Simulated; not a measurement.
# KZnF3: what the settings do to the optical spectrum, part 2 of 2

Aim: to see which settings the spectrum of KZnF3 depends on, and what each costs.

DFT, PBE, plane-wave PAW, default files, scalar-relativistic, independent-particle optical response without local fields.

So far, electronic dielectric constant ε∞, mean over x, y and z (by symmetry where fewer were run): step 2 (spectrum, PBE, no local fields) 2.47; step 4 (static response on the run's mesh, 4×4×4, PBE, local fields) 2.39.

## Step 7: Sum at the mesh points, shifted, 6×6×6

Without k·p interpolation the sum runs over the mesh points alone, as most programs do it; it is cheaper and noisier.

input.yaml

```yaml
crystal:
  lattice:
    - [4.05, 0.0, 0.0]
    - [0.0, 4.05, 0.0]
    - [0.0, 0.0, 4.05]
  atoms:
    - { symbol: Zn, position: [0.5, 0.5, 0.5] }
    - { symbol: K, position: [0.0, 0.0, 0.0] }
    - { symbol: F, position: [0.5, 0.0, 0.5] }
    - { symbol: F, position: [0.0, 0.5, 0.5] }
    - { symbol: F, position: [0.5, 0.5, 0.0] }
kpoints:
  mp_grid: { grid: [6, 6, 6] }
scf:
  occupations: { method: fixed }
hamiltonian:
  xc: pbe
  pseudopotentials: { kind: paw }
output:
  optics:
    e_range: [0, 25]
    de: 0.05
    sigma: 0.2
    nscf_kmesh: { grid: [6, 6, 6], shift: [0.5, 0.5, 0.5] }
    kdotp_interpolation: "off"
    bands: auto
```

Launch:

```console
dft run input.yaml --threads 2 --pin off --max-ram 5120MiB --backend cpu --events-out ev --progress --plain --runs-dir out
```

Numbers of over 12 decimals in the logs are rounded to 6 here.

The log of the run:

```text
[...]
Crystal: 5 atoms, lattice volume = 66.430 Å³
Basis set: ecut = 420 eV, 1309 PW (Γ)
Bands: 26, of which v1, the nominal top of the filled ones, is band 21 counted from 1 (20 counted from 0)
[...]
k-points: 20 of 216
[...]
SCF 1 converged in 10 iterations: F = -7286.257348 eV  dr2 = 2.22e-13
[...]
SCF converged after 10 iterations
Free energy (F): -7286.257348 eV
[...]
Fermi energy:    4.220947 eV
[...]
(head of the table of spectra)
# eps_inf(xx yy zz) = 2.466677 2.466677 2.466677
# eps_inf_bands = all
# eps_inf_summed_bands(xx yy zz) = 2.426710 2.426710 2.426710
# eps_inf_completed(xx yy zz) = 2.466677 2.466677 2.466677
# k_sum = mesh_points (output.optics.kdotp_interpolation: off)
# eps_inf_relative_error = 0.0046
# f_sum_n_eff(xx yy zz) = 25.204454 25.204454 25.204454 of n_electrons = 42.000000
# f_sum_n_eff_momentum_only(xx yy zz) = 20.293787 20.293787 20.293787
# n_bands = 89
# n_bands_set_by = photon_energy
# valid_up_to_ev = 54.844937
# evaluated_top_ev = 83.950000
# all_electron_strengths = true
# band_completion = completed
# lanczos_steps = 5
# wanted_up_to_ev = 38.383340
```

The job ended after 5.6 s (2 threads of Arm Neoverse V2, shared host; peak memory 0.33 GiB; 10 s of CPU time).

This step gave:

| Item | Value |
| --- | --- |
| least direct gap on the mesh | 5.998 eV |
| spectra valid up to | 54.8449 eV |
| electrons in the f-sum | 25.20 |

The sum runs over mesh points 0.26 Å⁻¹ apart with no interpolation, so peaks are partly noise of the mesh and static values carry its error.

The Im ε has structure finer than the step of the table below, so its rows give means over 1 eV, whole bins alone (the curve runs from 0 to 25 eV). Peaks (eV: height): base run 7.8: 1.66, 11.1: 1.92, 13.1: 2.53, 15.3: 2.09, 21.7: 5.55, 23.2: 1.61; sum at the mesh points, shifted, 6×6×6 6.8: 1.92, 7.7: 2.16, 10.9: 2.16, 13.1: 2.52, 15.4: 2.04, 19.9: 2.31, 21.7: 5.41.

The runs together. Table of Im ε by photon energy; means over each step:

```
photon energy (eV)  base run  sum at the mesh points, shifted, 6×6×6
                 4         0                                       0
                 5   0.00133                                  7.4e-5
                 6     0.502                                   0.424
                 7      1.19                                    1.20
                 8      1.38                                    1.45
                 9      1.04                                    1.06
                10     0.961                                   0.932
                11      1.66                                    1.65
                12     0.970                                    1.00
                13      1.81                                    1.80
                14      1.41                                    1.42
                15      1.67                                    1.60
                16      1.56                                    1.62
                17      1.37                                    1.34
                18     0.921                                   0.895
                19      1.01                                    1.03
                20      2.04                                    2.04
                21      2.29                                    2.36
                22      3.37                                    3.33
                23      1.19                                    1.16
                24      1.09                                    1.13
```

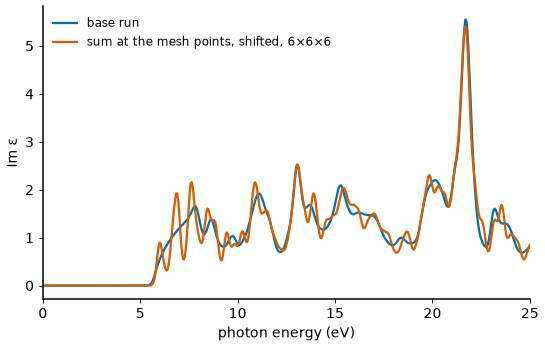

Im ε, plotted against photon energy.

ε∞ stays at 2.47 and the least direct gap goes from 5.69 to 6.00 eV, in 17 % of the base run's time.

## Step 8: Runs side by side

Missteps, static runs and runs along another axis are left out of this table.

Times are for 2 threads of Arm Neoverse V2, shared host. Results by setting:

| no. | run | least direct gap on the mesh (eV) | electronic dielectric constant ε∞, mean over x, y and z (by symmetry where fewer were run) | time | memory (GiB) |
| --- | --- | --- | --- | --- | --- |
| 1 | spectrum | 5.689 | 2.467 | 33 s | 0.73 |
| 2 | cutoff, 700 eV | 5.688 | 2.467 | 44 s | 0.85 |
| 3 | coarser mesh, 4×4×4 | 5.689 | 2.468 | 15 s | 0.6 |
| 4 | denser mesh, 9×9×9 | 5.689 | 2.467 | 30 s | 0.84 |
| 5 | sum at the mesh points, shifted, 6×6×6 (k not converged) | 5.998 | 2.467 | 5.6 s | 0.33 |

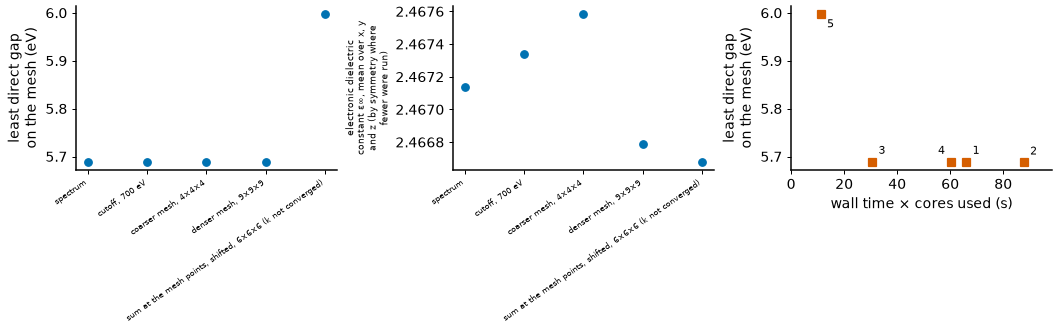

The series as plots; the last panel sets the first result against cost, with the runs numbered as in the table.

## Step 9: What came out

| Quantity | Value |
| --- | --- |
| electronic dielectric constant ε∞, mean over x, y and z (by symmetry where fewer were run) (independent particles) | 2.47 |
| absorption onset, first axis (α over 10⁴ cm⁻¹, or the direct gap if that lies higher) | 5.69 eV |
| main peak of Im epsilon, first axis | 21.7 eV |
| electronic dielectric constant ε∞, mean over x, y and z (by symmetry where fewer were run) (static response on the run's mesh, 4×4×4) | 2.39 |

**Reading.** ε∞ changes by under 1 % in “sum at the mesh points, shifted, 6×6×6”, “coarser mesh, 4×4×4”, “denser mesh, 9×9×9” and “cutoff, 700 eV”. Lines 0.2 eV wide carry a tail of absorption under the direct gap, past the threshold already at 5.59 eV. With local fields and the functional's kernel the static response is 2.39 against 2.47 for independent particles (-3 %). Across the runs of step 8 the least direct gap on the mesh runs from 5.69 eV (cutoff, 700 eV) to 6.00 eV (sum at the mesh points, shifted, 6×6×6 (k not converged)), while the wall time spans a factor of 7.8. In the base spectrum excitons and phonon-assisted transitions are missing, and so are local fields; PBE gaps are as a rule too small, which pulls the onset down and ε∞ up. In the base run ε includes the program's bounded estimate of what the bands above those summed add.

[Logs are printed without paths, hosts, clocks, repeated set-up lines and the standing remarks that a program may print on its own settings, such as how far it seeks lower states.]

[Hosts, paths, dates, database ids (printed as entryN), source tags and the programs' standing remarks are cut or masked in the printed files.]
